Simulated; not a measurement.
## Quasiparticle gap of CaHBr (layers cut from the bulk crystal)

Wanted: the gap of CaHBr (layers cut from the bulk crystal) with a many-body correction, and the time that it takes.

Main program and level: unnamed code; PBEsol, then G0W0 on it, plane waves, PAW.

## 1. The starting structure

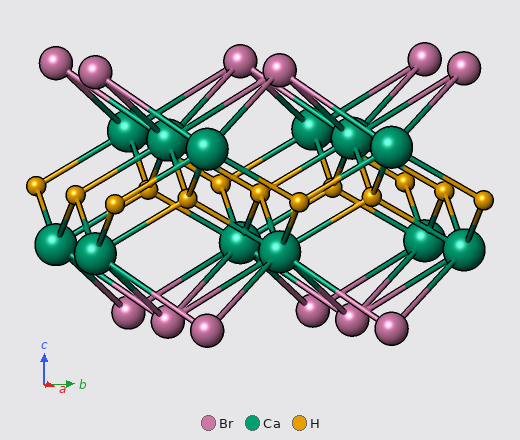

The starting structure, seen from the side, with the c axis up (bromine pink, calcium teal, hydrogen orange). 2×2×1 cells are drawn. Some periodic images of atoms are drawn too.

The cell holds 6 atoms: 2 Br, 2 Ca and 2 H. Its edges and angles: a = 3.858 Å, b = 3.858 Å, c = 37.600 Å, α = 90.0°, β = 90.0°, γ = 90.0°. It derives from CaHBr. Vacuum lies along c.

The start is a generated structure, not a measured one. At the settings of the band run the largest force is still 0.06 eV/Å. The Coulomb interaction is cut off across the vacuum.

The logs state that the PAW files were generated under PBE.

## 2. Relaxation

The structure is relaxed first.

This step: DFT, PBEsol-D3(BJ), plane waves, PAW; PAW set soft_1.

File input.yaml:

```yaml
crystal:
  lattice:
    - [3.858, 0.0, 0.0]
    - [0.0, 3.858, 0.0]
    - [0.0, 0.0, 37.6]
  atoms:
    - { symbol: Br, position: [0.0, 0.5, 0.4305683489] }
    - { symbol: Ca, position: [0.5, 0.0, 0.4705441511] }
    - { symbol: H, position: [0.5, 0.5, 0.5] }
    - { symbol: H, position: [0.0, 0.0, 0.5] }
    - { symbol: Ca, position: [0.0, 0.5, 0.5294558489] }
    - { symbol: Br, position: [0.5, 0.0, 0.5694316511] }
  periodic: [true, true, false]
kpoints:
  mp_grid: { grid: [6, 6, 1] }
hamiltonian:
  xc: pbesol
  dispersion: d3bj
  pseudopotentials: { kind: paw, paw: { folder: soft_1 }, xc_functional: pbe }
scf:
  occupations: { method: fermi_dirac, width: 0.02 }
relax:
  f_tol: 0.01
  max_steps: 100
  cell: {}
output:
  write_density: true
  write_potential: true
  elf: true
  volumetric_format: npy
```

Launch:

```
dft run input.yaml --threads 2 --pin off --max-ram 92160MiB --backend cuda --events-out ev --progress --plain --runs-dir out --devices 1 --max-vram 13GiB
```

Numbers of over 12 decimals in the logs are rounded to 6 here.

Output:

```text
GPUs: using 1 of 1 available (devices: 1).
Engine: dft, x86_64-unknown-linux-gnu
Pseudopotentials: kind: paw
Pseudopotential: Br, paw, valence charge 7, recommended cutoff 420 eV (normal), soft_1/Br.paw
Pseudopotential: Ca, paw, valence charge 10, recommended cutoff 420 eV (normal), soft_1/Ca.paw
Pseudopotential: H, paw, valence charge 1, recommended cutoff 420 eV (normal), soft_1/H.paw
Functional definition: PBEsol
  exchange = pbesol_x
  correlation = pbesol_c
device memory: the entry about to start is reckoned to put 2.2 GiB on a device that reports 49.9 GiB free (of which the cap on the GPU budget leaves the run 13.0 GiB)
GPU FFT provider: cuFFT
GPU libraries: cuBLAS 13.8.2, cuFFT 12.4.0, cuSOLVER 12.3.4
Crystal: 6 atoms, lattice volume = 559.645 Å³
Basis set: ecut = 420 eV, 11029 PW (Γ), exchange–correlation on 54×54×512 points (8 copies of the dense FFT grid, shifted against one another)
Bands: 24, of which v1, the nominal top of the filled ones, is band 18 counted from 1 (17 counted from 0)
Symmetry: 16 space group operations
Space group: P4/nmm (ITA 129), of the structure as read, at distance tolerance 8.2e-5 Å
k-points: 10 of 36
Non-local potential: Br, projectors of the file, l = 0: 2, l = 1: 2, l = 2: 2
Non-local potential: Ca, projectors of the file, l = 0: 3, l = 1: 2, l = 2: 2
Non-local potential: H, projectors of the file, l = 0: 2, l = 1: 1
PAW form: soft (Blöchl's): semilocal exchange-correlation on the pseudo side does not see the compensation charge
PAW frozen core: Br, regenerated for the run's functional, and the local potential with it (the file was generated under x = pbe(κ = 0.804, μ = 0.219515), c = pbe(β = 0.066725))
PAW frozen core: Ca, regenerated for the run's functional, and the local potential with it (the file was generated under x = pbe(κ = 0.804, μ = 0.219515), c = pbe(β = 0.066725))
PAW one-centre angular grid: Br, 110 points (default); XC on 64 Gauss nodes
PAW one-centre angular grid: Ca, 110 points (default); XC on 64 Gauss nodes
PAW one-centre angular grid: H, 110 points (default); XC on 64 Gauss nodes
Initial density: superposition of atomic densities (neutral atoms: chi_scale 0, normalization atom)
Initial wavefunctions: pseudopotential atomic-orbital guess
GPU buffer pool allocated for 186624 grid points (all kernels)
GPU transforms: local potential and band sums: pruned to the plane-wave sphere, on 25×25×250
Functional: x = pbesol(κ = 0.804, μ = 0.123457), c = pbesol(β = 0.046)
SCF iter   1: F=—  HF=-9101.759733 eV  |F-HF|=—  |Δ(HF+E_count)|=         —  Δρ=2.02e-2  dr2=3.95e0  ethr=3.10e-3  ⟨swp⟩=27.8  Hψ=3350  notcnv=0
preconditioner: auto → Resta (q_TF=auto, 1.727 Å⁻¹)  ε∞=1.6  [insulator: Δε(μ)=3.842 eV  Ē_g=8.889 eV  σ=0.020 eV  W_gap=1.00  n_scr=48 (ndim 8)  ℏωp=7.0 eV  f_vac=0.753  D(μ)=0.00/eV (n_scr^D=0)  ε∞_Penn≈1.6  vacuum switching on, ρ_ref=5.7e-3 e/Å³]
SCF iter   2: F=—  HF=-9100.671353 eV  |F-HF|=—  |Δ(HF+E_count)|=    1.09e0  Δρ=7.73e-3  dr2=4.97e-1  ethr=3.10e-3  ⟨swp⟩=3.9  Hψ=495  notcnv=0  defer=20
SCF iter   3: F=—  HF=-9100.567846 eV  |F-HF|=—  |Δ(HF+E_count)|=   1.04e-1  Δρ=2.59e-3  dr2=5.82e-2  ethr=1.38e-3  ⟨swp⟩=2.8  Hψ=470  notcnv=0  defer=20
SCF iter   4: F=—  HF=-9100.568339 eV  |F-HF|=—  |Δ(HF+E_count)|=   4.93e-4  Δρ=9.11e-4  dr2=3.03e-3  ethr=1.62e-4  ⟨swp⟩=3.7  Hψ=514  notcnv=0  defer=20
SCF iter   5: F=—  HF=-9100.571589 eV  |F-HF|=—  |Δ(HF+E_count)|=   3.25e-3  Δρ=1.69e-4  dr2=2.07e-4  ethr=8.41e-6  ⟨swp⟩=3.2  Hψ=579  notcnv=0  defer=20
SCF iter   6: F=—  HF=-9100.571644 eV  |F-HF|=—  |Δ(HF+E_count)|=   5.58e-5  Δρ=2.77e-5  dr2=5.13e-6  ethr=5.76e-7  ⟨swp⟩=2.6  Hψ=439  notcnv=0  defer=20
SCF iter   7: F=—  HF=-9100.571466 eV  |F-HF|=—  |Δ(HF+E_count)|=   1.79e-4  Δρ=9.12e-6  dr2=6.59e-7  ethr=1.43e-8  ⟨swp⟩=3.0  Hψ=469  notcnv=0  defer=20
SCF iter   8: F=-9100.571467 eV  HF=-9100.571467 eV  |F-HF|=1.75e-8  |Δ(HF+E_count)|=   8.08e-7  Δρ=1.87e-6  dr2=2.07e-8  ethr=2.78e-10  ⟨swp⟩=13.5  Hψ=2113  notcnv=0
SCF 1 converged in 8 iterations: F = -9100.571467 eV  dr2 = 2.07e-8
  greatest PAW one-centre occupation: 0.995 electrons in one spin orbital (limit 2), on the Ca atom at site 4 (counted from 0), in its partial waves of l = 0
relax step   1: F+E_penalty+E_count = -9100.57146676 eV  Δ(F+E_penalty+E_count) = +0.000e0 eV  max|allowed force component| = 1.044e0 eV/Å  Δτ_max = 0.0000 Å  P = -2.013 N/m  Ω = 559.645 Å³  fix = [c, alpha, beta]  reactions: c -0.000 N/m  (8 SCF iters, dr2 threshold 1.00e-7 eV, accepted)
[...]
relax step   2: F+E_penalty+E_count = -9100.73937816 eV  Δ(F+E_penalty+E_count) = -1.679e-1 eV  max|allowed force component| = 4.397e-1 eV/Å  Δτ_max = 0.1950 Å  P = -2.088 N/m  Ω = 555.445 Å³  energy of the carried Pulay correction = +1.480e-4 eV  fix = [c, alpha, beta]  reactions: c -0.000 N/m  (6 SCF iters, dr2 threshold 6.00e-7 eV, accepted)
[...]
relax step   3: F+E_penalty+E_count = -9100.80585309 eV  Δ(F+E_penalty+E_count) = -6.647e-2 eV  max|allowed force component| = 5.810e-2 eV/Å  Δτ_max = 0.0468 Å  P = -1.346 N/m  Ω = 542.204 Å³  energy of the carried Pulay correction = +6.221e-4 eV  fix = [c, alpha, beta]  reactions: c -0.000 N/m  (5 SCF iters, dr2 threshold 6.00e-7 eV, accepted)
[...]
relax step   4: F+E_penalty+E_count = -9100.82763950 eV  Δ(F+E_penalty+E_count) = -2.179e-2 eV  max|allowed force component| = 4.870e-2 eV/Å  Δτ_max = 0.0494 Å  P = -0.139 N/m  Ω = 524.378 Å³  energy of the carried Pulay correction = +1.279e-3 eV  fix = [c, alpha, beta]  reactions: c -0.000 N/m  (5 SCF iters, dr2 threshold 6.00e-7 eV, accepted)
[...]
relax step   5: F+E_penalty+E_count = -9100.82818750 eV  Δ(F+E_penalty+E_count) = -5.480e-4 eV  max|allowed force component| = 5.739e-3 eV/Å  Δτ_max = 0.0060 Å  P = -0.018 N/m  Ω = 523.048 Å³  energy of the carried Pulay correction = +1.329e-3 eV  fix = [c, alpha, beta]  reactions: c -0.000 N/m  (5 SCF iters, dr2 threshold 1.48e-7 eV, accepted)
[...]
relax step   6: F+E_penalty+E_count = -9100.82706393 eV  Δ(F+E_penalty+E_count) = +1.124e-3 eV  max|allowed force component| = 5.680e-3 eV/Å  Δτ_max = 0.0000 Å  P = -0.024 N/m  Ω = 523.048 Å³  fix = [c, alpha, beta]  reactions: c -0.000 N/m  stress off target by 2.43e-2 N/m on what of the cell is left free  SCF on the basis re-selected at this cell (its energy is not comparable with the rows above)  (5 SCF iters)
basis re-selected at this cell: Δ(F+E_penalty+E_count) = +1.124e-3 eV, ΔP = -0.007 N/m vs the last step (what re-selecting the basis moved, of the pressure what is left beyond the Pulay correction that the steps carried, after the strain that the cell walked since its last selection, with what the two solves' SCF thresholds leave and, on support functions, any second-order correction that the steps lacked; it is no measure of the basis error at this ecutwfc). The dense FFT grid was sized anew with the basis: this SCF ran on 25×25×256 points, the steps before it on 27×27×256, so part of this shift can come from that change (see relax.cell in the input reference). [rest of the remark cut]
SCF converged after 5 iterations
Free energy (F): -9100.827064 eV
Harris-Foulkes:  -9100.827064 eV  (|F-HF|=7.09e-11)
Internal energy: -9100.827064 eV  (E = F + TS)
E sigma→0 (E₀):  -9100.827064 eV
Fermi energy:    -4.727432 eV
--- Per-component energies (eV) ---
  E_band       = -708.364787
  E_kinetic    = 802.097625
  E_local      = -61999.326294  (includes V_loc(G=0)·N_el)
  E_nonlocal   = 286.895370
  E_hartree    = 30459.805657
  E_xc         = -663.480514
  E_vxc        = -560.766453  (∫ρ·V_xc dr)
  E_paw        = -6226.256356  (= ΣΔE_a)
  E_vpaw       = -156.874202  (= ΣTr[D̂ρ^β])
  E_aug_tail   = -0.001873  (compensation charges beyond the density's cutoff)
  E_ewald      = 28239.937180
  E_disp       = -0.919990  (pairwise vdW)
  E_core_change = 0.422131  (= ΣΔE_core)
  E_smearing   = -0.000000  (= −TS)
  E_closure    = 0.000000  (closes the sum)
  Σ components = -9100.827064   (vs F -9100.827064, Δ=0.00e0)
--- Forces (eV/Å), atoms counted from 1 ---
  atom   1  Br    -0.00000000     0.00000000     0.00568017
  atom   2  Ca    -0.00000000    -0.00000000    -0.00201772
  atom   3  H      0.00000000    -0.00000000    -0.00000000
  atom   4  H     -0.00000000     0.00000000     0.00000000
  atom   5  Ca     0.00000000     0.00000000     0.00201772
  atom   6  Br     0.00000000    -0.00000000    -0.00568017
  max |Σ_I F_I| component: 8.67e-19 eV/Å
--- 2D stress c σ (N/m, compression-positive) ---
       -0.024283      -0.000000       0.000000
       -0.000000      -0.024283       0.000000
        0.000000       0.000000      -0.000000
  P = ½ c Tr σ = -0.0243 N/m
--- Band table (eV; the first three rows and the last of 10) ---
  k-point 0: bands = [... 14 lower, -7.5238, -7.5238, -7.2862, -6.7739, -2.6971, -1.9634 (-1.9634°), -1.3211, -1.1284, ... 2 higher]
  k-point 1: bands = [... 14 lower, -7.5327, -7.5124, -7.1387, -6.7976, -2.2915, -1.9247, -1.5804 (-1.5804°), -1.3129 (-1.3129°), ... 2 higher]
  k-point 2: bands = [... 14 lower, -7.5193, -7.4994, -7.1388, -7.1348, -2.1465, -1.9412, -1.3954, -0.9661, ... 2 higher]
  k-point 9: bands = [... 14 lower, -8.1685, -8.1685, -7.6923, -7.6923, -2.1715, -2.1715, -0.4719, -0.4719, ... 2 higher]
  ° read free of the cell's end (the report's vacuum.weakly_bound_levels)
--- Relaxed structure (5 steps of the walk, 5 accepted, 1 SCFs on fresh bases) ---
  F+E_penalty+E_count = -9100.82706393 eV   max|allowed force component| = 5.680e-3 eV/Å   (the final SCF, on the basis selected at the relaxed cell)
  cell:  # Å, volume = 523.0478 Å³
    - [3.729724, 0, 0]
    - [0, 3.729724, 0]
    - [0, 0, 37.6]
  atoms:
    - { symbol: Br, position: [0, 0.500000, 0.430257] }
    - { symbol: Ca, position: [0.500000, 0, 0.466034] }
    - { symbol: H, position: [0.500000, 0.500000, 0.5] }
    - { symbol: H, position: [0, 0, 0.5] }
    - { symbol: Ca, position: [0, 0.500000, 0.533966] }
    - { symbol: Br, position: [0.500000, 0, 0.569743] }
```

It took 14 s on 1 × NVIDIA H100 80GB HBM3 (shared by 6 runs) with 2 threads of AMD EPYC 7R13 (Zen 3), shared host; peak memory 1 GiB; 14 s of CPU time.

Relaxation path:

```csv
step,energy less that of the first step (eV),largest force component (eV/Å),volume (Å³)
1,0.0000,1.0442,559.64
2,-0.1679,0.4397,555.45
3,-0.2344,0.0581,542.20
4,-0.2562,0.0487,524.38
5,-0.2567,0.0057,523.05
6*,-0.2556,0.0057,523.05
```

Relaxation steps marked * repeat the geometry before them on a plane-wave basis chosen anew for their cell, so energy and pressure can jump there.

Forces are held to the 16 operations that the run works with; a distortion that breaks them can't arise in this run.

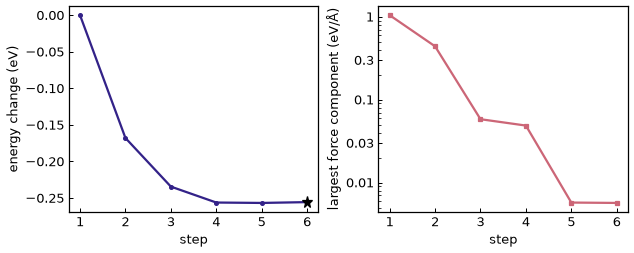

Energy and largest force along the relaxation. Stars mark steps on a basis chosen anew.

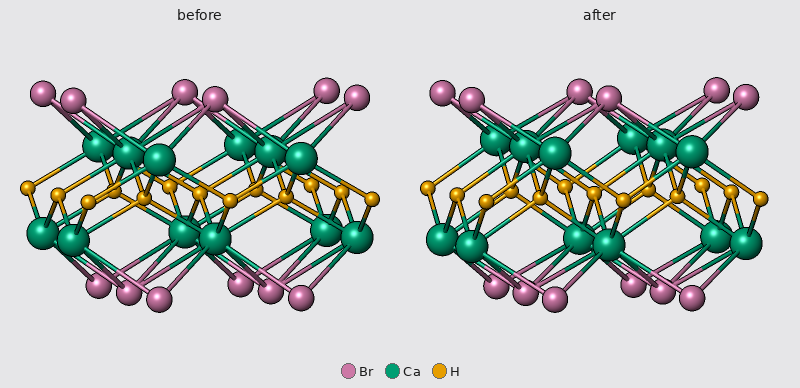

The structure before and after the relaxation, drawn at the same scale.

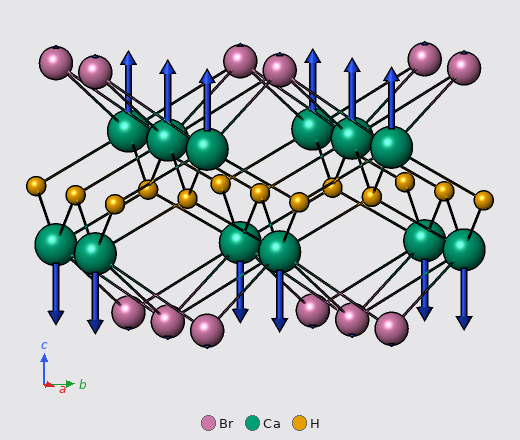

Displacements in the relaxation, exaggerated, measured against the changing cell; the longest in the cell stands for 0.17 Å. 2×2×1 cells are drawn. Some periodic images of atoms are drawn too.

```csv
cell as run,before,after,change
a (Å),3.858,3.730,-3.3 %
b (Å),3.858,3.730,-3.3 %
```

The atoms that moved most (Å, along periodic axes as changes of fractional coordinates times the final cell, across vacuum about the mean position):

```csv
atom,dx,dy,dz,length
Ca5,0.000,0.000,0.170,0.170
Ca2,0.000,0.000,-0.170,0.170
Br6,0.000,0.000,0.012,0.012
Br1,0.000,0.000,-0.012,0.012
```

The relaxed structure:

```xyz
6
Lattice="3.7297 0.0000 0.0000 0.0000 3.7297 0.0000 0.0000 0.0000 37.6000" Properties=species:S:1:pos:R:3
Br    0.0000    1.8649   16.1777
Ca    1.8649    0.0000   17.5229
H     1.8649    1.8649   18.8000
H     0.0000    0.0000   18.8000
Ca    0.0000    1.8649   20.0771
Br    1.8649    0.0000   21.4223
```

The program's warnings for this run: band table not solved further.

## 3. Bands along the symmetry lines

Levels along a band path and on the mesh show where this functional puts the band edges.

This step: DFT, PBEsol, plane waves, PAW; PAW set soft_1.

The cell differs from the one that the last finished run ended in (c 37.600 → 33.700 Å).

File input.yaml:

```yaml
crystal:
  lattice:
    - [3.7297244495, 0.0, 0.0]
    - [0.0, 3.7297244495, 0.0]
    - [0.0, 0.0, 33.7]
  atoms:
    - { symbol: Br, position: [0.0, 0.5, 0.4221860455] }
    - { symbol: Ca, position: [0.5, 0.0, 0.4621029006] }
    - { symbol: H, position: [0.5, 0.5, 0.5] }
    - { symbol: H, position: [0.0, 0.0, 0.5] }
    - { symbol: Ca, position: [0.0, 0.5, 0.5378970994] }
    - { symbol: Br, position: [0.5, 0.0, 0.5778139545] }
  periodic: [true, true, false]
kpoints:
  mp_grid: { grid: [6, 6, 1] }
  band_path:
    path: [[0, 0, 0], [0.5, 0, 0], [0.5, 0.5, 0], [0, 0.5, 0], [0, 0, 0]]
    npoints: 10
hamiltonian:
  xc: pbesol
  pseudopotentials: { kind: paw, paw: { folder: soft_1 }, xc_functional: pbe }
scf:
  occupations: { method: fermi_dirac, width: 0.02 }
  n_extra_bands: 6
output:
  eigenvalues: true
  forces: true
  stress: true
  write_density: true
  write_potential: true
  elf: true
  volumetric_format: npy
```

Output:

```text
[...]
GPUs: using 1 of 1 available (devices: 1).
[...]
GPU FFT provider: cuFFT
GPU libraries: cuBLAS 13.8.2, cuFFT 12.4.0, cuSOLVER 12.3.4
Crystal: 6 atoms, lattice volume = 468.795 Å³
Basis set: ecut = 420 eV, 9161 PW (Γ), exchange–correlation on 50×50×480 points (8 copies of the dense FFT grid, shifted against one another)
Bands: 24, of which v1, the nominal top of the filled ones, is band 18 counted from 1 (17 counted from 0)
Symmetry: 16 space group operations
[...]
k-points: 10 of 36
[...]
GPU buffer pool allocated for 150000 grid points (all kernels)
[...]
SCF iter   1: F=—  HF=-9101.199070 eV  |F-HF|=—  |Δ(HF+E_count)|=         —  Δρ=2.14e-2  dr2=4.48e0  ethr=3.10e-3  ⟨swp⟩=25.1  Hψ=3241  notcnv=0
[...]
SCF iter   8: F=-9099.907074 eV  HF=-9099.907074 eV  |F-HF|=8.87e-9  |Δ(HF+E_count)|=   7.73e-7  Δρ=1.79e-6  dr2=1.66e-8  ethr=2.78e-10  ⟨swp⟩=26.9  Hψ=2869  notcnv=0
SCF 1 converged in 8 iterations: F = -9099.907074 eV  dr2 = 1.66e-8
[...]
NSCF: frozen V_eff on 41 k-points
SCF converged after 8 iterations
Free energy (F): -9099.907074 eV
[...]
Internal energy: -9099.907074 eV  (E = F + TS)
E sigma→0 (E₀):  -9099.907074 eV
Fermi energy:    -4.727496 eV
[...]
--- Forces (eV/Å), atoms counted from 1 ---
  atom   1  Br    -0.00000000     0.00000000    -0.05743869
  atom   2  Ca    -0.00000000    -0.00000000    -0.04337727
  atom   3  H      0.00000000     0.00000000    -0.00000000
  atom   4  H      0.00000000     0.00000000     0.00000000
  atom   5  Ca    -0.00000000     0.00000000     0.04337727
  atom   6  Br    -0.00000000     0.00000000     0.05743869
  max |Σ_I F_I| component: 6.94e-18 eV/Å
--- 2D stress c σ (N/m, compression-positive) ---
        1.115630       0.000000       0.000000
        0.000000       1.115630       0.000000
        0.000000       0.000000       0.000000
  P = ½ c Tr σ = 1.1156 N/m
--- Band table (eV; the first three rows and the last of 10) ---
  k-point 0: bands = [... 14 lower, -7.5239, -7.5239, -7.2863, -6.7739, -2.6972, -1.9634 (-1.9634°), -1.3212, -1.1285, ... 2 higher]
  k-point 1: bands = [... 14 lower, -7.5328, -7.5125, -7.1388, -6.7977, -2.2916, -1.9247, -1.5805 (-1.5805°), -1.3129 (-1.3129°), ... 2 higher]
  k-point 2: bands = [... 14 lower, -7.5194, -7.4995, -7.1389, -7.1349, -2.1466, -1.9413, -1.3954, -0.9662, ... 2 higher]
  k-point 9: bands = [... 14 lower, -8.1686, -8.1686, -7.6924, -7.6924, -2.1716, -2.1716, -0.4720, -0.4720, ... 2 higher]
  ° read free of the cell's end (the report's vacuum.weakly_bound_levels)
```

Wall time 7.5 s (1 × NVIDIA H100 80GB HBM3 (shared by 6 runs) with 2 threads); peak memory 1.1 GiB; 7.7 s of CPU time.

This step gave:

* filled bands: 18
* gap: 4.062 eV
* valence top at: k = (0.100, 0.000, 0.000)
* conduction bottom at: Γ
* least direct gap: 4.077 eV
* cell height: 33.7 Å
* thickness between outer atoms: 5.245 Å
* ionisation potential (top face): 6.759 eV
* electron affinity (top face): 2.697 eV

Over mesh and path the gap is 4.062 eV, from k = (0.100, 0.000, 0.000) to k = Γ. The least direct gap found is 4.077 eV, at k = Γ. On the 6×6×1 mesh alone the same run gives 4.077 eV, so that mesh misses an edge of PBEsol: 4.077 − 4.062 = +0.015 eV.

The electronic bands at the labelled points (eV, zero at the top of the highest nominally filled band):

```csv
point,band 15,band 16,band 17,band 18,band 19,band 20,band 21,band 22
Γ,-0.76,-0.76,-0.53,-0.01,4.06,4.80,5.44,5.63
X,-0.75,-0.75,-0.51,-0.51,4.68,4.68,5.78,5.78
S,-1.41,-1.41,-0.93,-0.93,4.59,4.59,6.29,6.29
Y,-0.75,-0.75,-0.51,-0.51,4.68,4.68,5.78,5.78
Γ,-0.76,-0.76,-0.53,-0.01,4.06,4.80,5.44,5.63
```

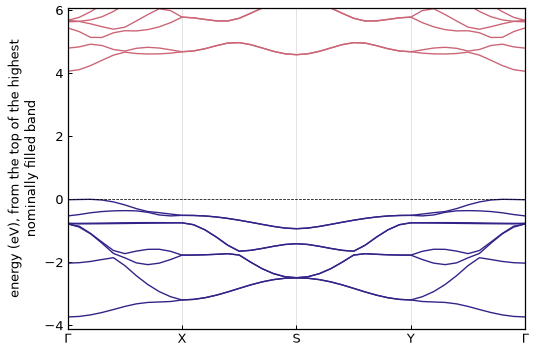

Electronic bands along the path; lines of filled and empty bands in two colours.

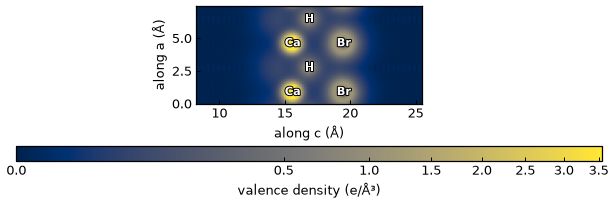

Valence density in the ca plane at fractional y = 0.000, with atoms of Ca and H and Br within 0.2 Å of it. It is the smooth field of the valence electrons, not physical close to the nuclei. The map starts off the cell's origin, so that atoms lie inside it. The colour scale is stretched toward low values. The far vacuum is left out of the map.

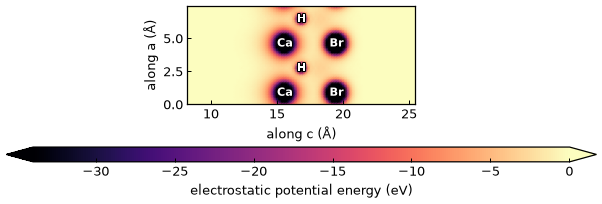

Electrostatic potential energy in the ca plane at fractional y = 0.000, with atoms of Ca and H and Br within 0.2 Å of it. With pseudopotentials it is smooth inside the atoms' cores, unlike the true potential. The map starts off the cell's origin, so that atoms lie inside it. The far vacuum is left out of the map.

(Part 1 of 2 ends here.)

[Paths, hosts, dates, memory and timing lines, banners, echoed tables and standing remarks are left out of the program output.]

[Logs are printed without paths, hosts, clocks, repeated set-up lines and the standing remarks that a program may print on its own settings, such as how far it seeks lower states.]

[Runs of the session that timed out or met a known fault of the program may be left out.]

[Cells called generated may have been cut or substituted from an entry of the Crystallography Open Database or the Materials Project.]

[Hosts, paths, dates, database ids (printed as entryN), source tags and the programs' standing remarks are cut or masked in the printed files.]
